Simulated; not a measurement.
Run report: SiNH$_{4}$ClO$_{2}$, geometry relaxation

The run: geometry relaxation of SiNH$_{4}$ClO$_{2}$. Method and program: RKS PBE0-D4/def2-SVP.

The input holds or restrains some coordinates. Forces given for the steps count only the free coordinates. Figures and captions count atoms from 1; the log counts them from 0 in places.

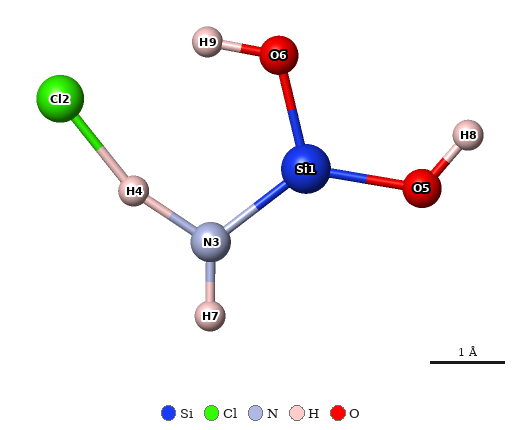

Fig. 1: The input geometry (ball-and-stick view, seen on its broad side; atoms are numbered from 1 in the order of the input). Bond lengths as drawn: Cl–H 1.60 Å, H–N 1.01 to 1.25 Å, H–O 0.96 to 0.98 Å, N–Si 1.64 Å and O–Si 1.59 Å.

Input:
```yaml
crystal:
  periodic: [false, false, false]
  atoms:
    - {symbol: Si, position_ang: [-0.563300, 0.369200, 0.186900]}
    - {symbol: Cl, position_ang: [2.114900, -1.707900, -0.523900]}
    - {symbol: N, position_ang: [0.651800, 0.678800, -0.865000]}
    - {symbol: H, position_ang: [1.440100, -0.296000, -0.862100]}
    - {symbol: O, position_ang: [-1.844200, 1.205000, 0.638700]}
    - {symbol: O, position_ang: [-0.461200, -1.040800, 0.913900]}
    - {symbol: H, position_ang: [0.797300, 1.502100, -1.425000]}
    - {symbol: H, position_ang: [-2.465600, 0.855500, 1.281700]}
    - {symbol: H, position_ang: [0.330100, -1.565800, 0.654900]}
basis:
  gaussian: {orbitals: def2-SVP}
hamiltonian: {xc: pbe0, dispersion: d4}
relax: {f_tol: 0.04, max_steps: 150, escape_saddle: false, constraints: [{distance: [1, 3]}, {distance: [0, 1]}, {distance: [2, 3]}]}
```

Launched with:
```bash
dft run in.yaml --threads 4 --pin off --events-out ev --progress --plain --max-ram 9574MiB
```

The program's output:
```
Functional definition: PBE0
  name "PBE0"
  cite "Adamo & Barone, J. Chem. Phys. 110, 6158 (1999) doi:10.1063/1.478522"
  cite "Perdew, Burke & Ernzerhof, Phys. Rev. Lett. 77, 3865 (1996) doi:10.1103/PhysRevLett.77.3865"
  parent pbe
  parameter a = 0.25
  parameter kappa = 0.804
  parameter beta = 0.06672455060314922
  exchange = (1 - a)*pbe_x(kappa = kappa, mu = beta*pi^2/3) + a*exact_x
  correlation = pbe_c(beta = beta)
1000 factors; integrals over basis functions are off by at most 4.0e-4 eV
mean field evaluation 1: about -26016.9901 eV, gradient 7.6e1 eV
mean field evaluation 2: about -26005.0825 eV, gradient 1.0e2 eV
mean field evaluation 4: about -26027.4645 eV, gradient 5.3e0 eV
mean field evaluation 8: about -26027.5228 eV, gradient 1.4e-1 eV
mean field -26027.52281889 eV, -956.4938215056 hartree, gradient 4.1e-5 eV, S^2 0.000000; 0 other end points of the search recorded, 0 dependent functions left out
the calculation of the forces begins
reference -26027.52284202 eV, -956.4938223555 hartree; 29, 29 occupied and 69, 69 virtual orbitals, 1000 factors
relax step   1: F+E_penalty+E_count = -26027.70167209 eV  Δ(F+E_penalty+E_count) = +0.000e0 eV  max|allowed force component| = 7.589e-1 eV/Å  Δτ_max = 0.0000 Å  (26 SCF iters, accepted)
  distance Cl 1 - H 3 held at 1.600998 Å   reaction = -9.6656e-1 eV/Å
  distance Si 0 - Cl 1 held at 3.462995 Å   reaction = +1.1771e0 eV/Å
  distance N 2 - H 3 held at 1.253659 Å   reaction = -2.9483e-1 eV/Å
these checks for a lower state are left out or cut short: starts, cluster_reference, orbital_swaps, neighbouring_geometries, increment
1000 factors; integrals over basis functions are off by at most 4.1e-4 eV
mean field evaluation 16: about -26027.5471 eV, gradient 1.9e0 eV
mean field -26027.56074406 eV, -956.4952152301 hartree, gradient 1.7e-5 eV, S^2 0.000000; 0 other end points of the search recorded, 0 dependent functions left out
the calculation of the forces begins
reference -26027.56076711 eV, -956.4952160769 hartree; 29, 29 occupied and 69, 69 virtual orbitals, 1000 factors
relax step   2: F+E_penalty+E_count = -26027.73946780 eV  Δ(F+E_penalty+E_count) = -3.780e-2 eV  max|allowed force component| = 5.025e-1 eV/Å  Δτ_max = 0.0211 Å  (30 SCF iters, accepted)
  distance Cl 1 - H 3 held at 1.600998 Å   reaction = -8.2241e-1 eV/Å
  distance Si 0 - Cl 1 held at 3.462995 Å   reaction = +9.2338e-1 eV/Å
  distance N 2 - H 3 held at 1.253659 Å   reaction = -2.1695e-1 eV/Å
these checks for a lower state are left out or cut short: starts, cluster_reference, orbital_swaps, neighbouring_geometries, increment
1000 factors; integrals over basis functions are off by at most 4.0e-4 eV
mean field -26027.58712363 eV, -956.4961846613 hartree, gradient 1.9e-5 eV, S^2 0.000000; 0 other end points of the search recorded, 0 dependent functions left out
the calculation of the forces begins
reference -26027.58714645 eV, -956.4961854997 hartree; 29, 29 occupied and 69, 69 virtual orbitals, 1000 factors
relax step   3: F+E_penalty+E_count = -26027.76561441 eV  Δ(F+E_penalty+E_count) = -2.615e-2 eV  max|allowed force component| = 1.965e-1 eV/Å  Δτ_max = 0.0372 Å  (30 SCF iters, accepted)
  distance Cl 1 - H 3 held at 1.600998 Å   reaction = -4.9231e-1 eV/Å
  distance Si 0 - Cl 1 held at 3.462995 Å   reaction = +4.5526e-1 eV/Å
  distance N 2 - H 3 held at 1.253659 Å   reaction = +8.0105e-2 eV/Å
these checks for a lower state are left out or cut short: starts, cluster_reference, orbital_swaps, neighbouring_geometries, increment
1000 factors; integrals over basis functions are off by at most 4.0e-4 eV
mean field evaluation 32: about -26027.5897 eV, gradient 9.4e-2 eV
mean field -26027.58976058 eV, -956.4962815675 hartree, gradient 1.7e-5 eV, S^2 0.000000; 0 other end points of the search recorded, 0 dependent functions left out
the calculation of the forces begins
reference -26027.58978332 eV, -956.4962824030 hartree; 29, 29 occupied and 69, 69 virtual orbitals, 1000 factors
relax step   4: F+E_penalty+E_count = -26027.76826778 eV  Δ(F+E_penalty+E_count) = -2.653e-3 eV  max|allowed force component| = 1.083e-1 eV/Å  Δτ_max = 0.0176 Å  (31 SCF iters, accepted)
  distance Cl 1 - H 3 held at 1.600998 Å   reaction = -5.3452e-1 eV/Å
  distance Si 0 - Cl 1 held at 3.462995 Å   reaction = +5.4250e-1 eV/Å
  distance N 2 - H 3 held at 1.253659 Å   reaction = +1.7018e-1 eV/Å
these checks for a lower state are left out or cut short: starts, cluster_reference, orbital_swaps, neighbouring_geometries, increment
1000 factors; integrals over basis functions are off by at most 4.1e-4 eV
mean field -26027.59021641 eV, -956.4962983189 hartree, gradient 1.5e-5 eV, S^2 0.000000; 0 other end points of the search recorded, 0 dependent functions left out
the calculation of the forces begins
reference -26027.59023915 eV, -956.4962991543 hartree; 29, 29 occupied and 69, 69 virtual orbitals, 1000 factors
relax step   5: F+E_penalty+E_count = -26027.76874232 eV  Δ(F+E_penalty+E_count) = -4.745e-4 eV  max|allowed force component| = 3.058e-2 eV/Å  Δτ_max = 0.0082 Å  (24 SCF iters, accepted)
  distance Cl 1 - H 3 held at 1.600998 Å   reaction = -5.0110e-1 eV/Å
  distance Si 0 - Cl 1 held at 3.462995 Å   reaction = +4.8350e-1 eV/Å
  distance N 2 - H 3 held at 1.253659 Å   reaction = +1.6978e-1 eV/Å
```

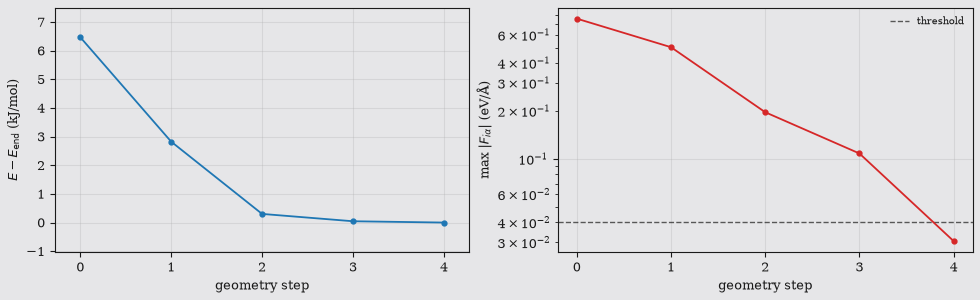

Fig. 2: Progress of the restrained relaxation, step by step (the first geometry is step 0 here and step 1 in the log).

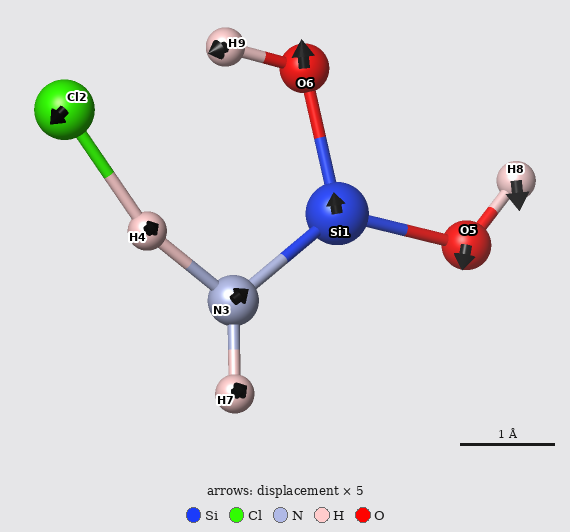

Fig. 3: The starting structure with the displacements as black arrows, magnified 5 times (ball-and-stick view, seen at a tilt). The two geometries are laid on each other by the best rigid fit. Over 4 geometry steps the energy falls by 6.47 kJ/mol. The largest force component goes from 0.76 to 0.031 eV/Å. The atom that moves furthest after the best rigid fit is H8 (0.066 Å). By element the largest moves are H 0.066 Å, O 0.063 Å, Si 0.047 Å, Cl 0.046 Å, N 0.043 Å. Among the contacts that change: O6–H9 0.984 → 1.007 Å, Si1–N3 1.637 → 1.615 Å, Si1–O5 1.595 → 1.615 Å, Si1–O6 1.590 → 1.606 Å. Among the angles that change: N3–Si1–O5 132.8° → 127.8°, Si1–O6–H9 113.9° → 109.0°, O5–Si1–O6 112.8° → 116.1°. (Atoms are counted from 1 in the order of the input.)

```
1000 factors; integrals over basis functions are off by at most 4.1e-4 eV
mean field -26027.59021641 eV, -956.4962983189 hartree, gradient 1.5e-5 eV, S^2 0.000000; 1 other end points of the search recorded, 0 dependent functions left out
the calculation of the forces begins
reference -26027.59023915 eV, -956.4962991543 hartree; 29, 29 occupied and 69, 69 virtual orbitals, 1000 factors
Total energy: -26027.76876505 eV, -956.5028598604 hartree
Atom 0 at    -0.559118     0.329824     0.211362 Å, force     0.369122    -0.275286    -0.108048 eV/Å
Atom 1 at     2.140128    -1.697658    -0.560469 Å, force    -0.160215    -0.152882     0.201383 eV/Å
Atom 2 at     0.624124     0.674510    -0.831862 Å, force     0.110426    -0.123808    -0.007293 eV/Å
Atom 3 at     1.414805    -0.298316    -0.841440 Å, force    -0.333258     0.575623    -0.090693 eV/Å
Atom 4 at    -1.832376     1.244105     0.600488 Å, force     0.030576     0.000698    -0.021455 eV/Å
Atom 5 at    -0.457964    -1.092308     0.950039 Å, force    -0.021159     0.003634     0.013020 eV/Å
Atom 6 at     0.767382     1.497907    -1.403593 Å, force     0.003619    -0.004685    -0.000077 eV/Å
Atom 7 at    -2.466639     0.910901     1.245407 Å, force    -0.020753    -0.011509     0.020923 eV/Å
Atom 8 at     0.369556    -1.568863     0.630169 Å, force     0.021643    -0.011784    -0.007762 eV/Å
Dipole moment:    -1.109042     0.885434     0.288017 e Å
```

Trajectory as extended XYZ (Å, eV, eV/Å), 5 frames, from step=1 to step=5:
```
9
Properties=species:S:1:pos:R:3:forces:R:3 step=1 energy=-26027.70167
Si   -0.5633    0.3692    0.1869    1.5250  -0.4400  -0.8365
Cl    2.1149   -1.7079   -0.5239   -0.0304  -0.1522   0.1098
N     0.6518    0.6788   -0.8650   -0.6809  -0.2018   0.6176
H     1.4401   -0.2960   -0.8621   -0.4111   0.4388   0.0355
O    -1.8442    1.2050    0.6387   -0.3505   0.7589  -0.1864
O    -0.4612   -1.0408    0.9139   -0.6806  -0.3148   0.6640
H     0.7973    1.5021   -1.4250    0.0786   0.2734  -0.2151
H    -2.4656    0.8555    1.2817   -0.0696  -0.1354   0.1278
H     0.3301   -1.5658    0.6549    0.6196  -0.2270  -0.3167
9
Properties=species:S:1:pos:R:3:forces:R:3 step=2 energy=-26027.73947
Si   -0.5575    0.3612    0.1901    0.9685  -0.5163  -0.4065
Cl    2.1253   -1.7053   -0.5341   -0.1000  -0.1348   0.1466
N     0.6436    0.6801   -0.8576   -0.3452   0.0052   0.2603
H     1.4247   -0.3005   -0.8484   -0.3072   0.4874  -0.0629
O    -1.8398    1.2162    0.6278   -0.2344   0.5025  -0.1194
O    -0.4597   -1.0543    0.9225   -0.3274  -0.2703   0.3902
H     0.7874    1.5077   -1.4227    0.0558   0.0083  -0.0488
H    -2.4667    0.8716    1.2721    0.0166  -0.0813   0.0352
H     0.3427   -1.5767    0.6503    0.2732  -0.0005  -0.1946
9
Properties=species:S:1:pos:R:3:forces:R:3 step=3 energy=-26027.76561
Si   -0.5544    0.3391    0.2016    0.2170  -0.4357   0.0966
Cl    2.1400   -1.6991   -0.5587   -0.1701  -0.1306   0.1968
N     0.6295    0.6773   -0.8395    0.1174   0.0363  -0.0991
H     1.4144   -0.3002   -0.8409   -0.2736   0.5370  -0.1128
O    -1.8349    1.2370    0.6073    0.0700   0.0713  -0.0928
O    -0.4602   -1.0824    0.9452    0.0431  -0.0506  -0.0010
H     0.7721    1.5049   -1.4091    0.0199  -0.0958   0.0368
H    -2.4691    0.9028    1.2520    0.0265  -0.0387   0.0034
H     0.3624   -1.5792    0.6423   -0.0501   0.1069  -0.0279
9
Properties=species:S:1:pos:R:3:forces:R:3 step=4 energy=-26027.76827
Si   -0.5596    0.3268    0.2131    0.4863  -0.2337  -0.2149
Cl    2.1425   -1.6951   -0.5636   -0.1633  -0.1617   0.2085
N     0.6233    0.6754   -0.8315    0.0814  -0.1751   0.0409
H     1.4151   -0.2965   -0.8430   -0.3409   0.5851  -0.0892
O    -1.8291    1.2458    0.5970   -0.1083  -0.0341   0.0978
O    -0.4592   -1.0943    0.9516   -0.0173  -0.0377   0.0355
H     0.7649    1.4994   -1.4025   -0.0017   0.0037  -0.0007
H    -2.4655    0.9133    1.2436    0.0491   0.0390  -0.0583
H     0.3675   -1.5747    0.6355    0.0147   0.0145  -0.0197
9
Properties=species:S:1:pos:R:3:forces:R:3 step=5 energy=-26027.76874
Si   -0.5591    0.3298    0.2114    0.3691  -0.2753  -0.1080
Cl    2.1401   -1.6977   -0.5605   -0.1602  -0.1529   0.2014
N     0.6241    0.6745   -0.8319    0.1104  -0.1238  -0.0073
H     1.4148   -0.2983   -0.8414   -0.3333   0.5756  -0.0907
O    -1.8324    1.2441    0.6005    0.0306   0.0007  -0.0215
O    -0.4580   -1.0923    0.9500   -0.0212   0.0036   0.0130
H     0.7674    1.4979   -1.4036    0.0036  -0.0047  -0.0001
H    -2.4666    0.9109    1.2454   -0.0208  -0.0115   0.0209
H     0.3696   -1.5689    0.6302    0.0216  -0.0118  -0.0078
```

Summary:

| quantity | value |
| --- | --- |
| outcome | converged under the restraints of the input |
| total energy | −26027.7688 eV |
| mean-field energy | −26027.5902 eV |
| dispersion energy | −0.1785 eV |
| SCF solution under orbital rotations | stable |
| largest force (length of the vector) at the end, held atoms and coordinates included | 0.671 eV/Å |
| dipole moment | 6.96 D |
| hardware | 4 threads of Arm Neoverse V1, 23 GiB of memory available, shared host |
| wall time | 8.5 s (CPU time 30 s) |
| peak memory | 0.21 GiB |
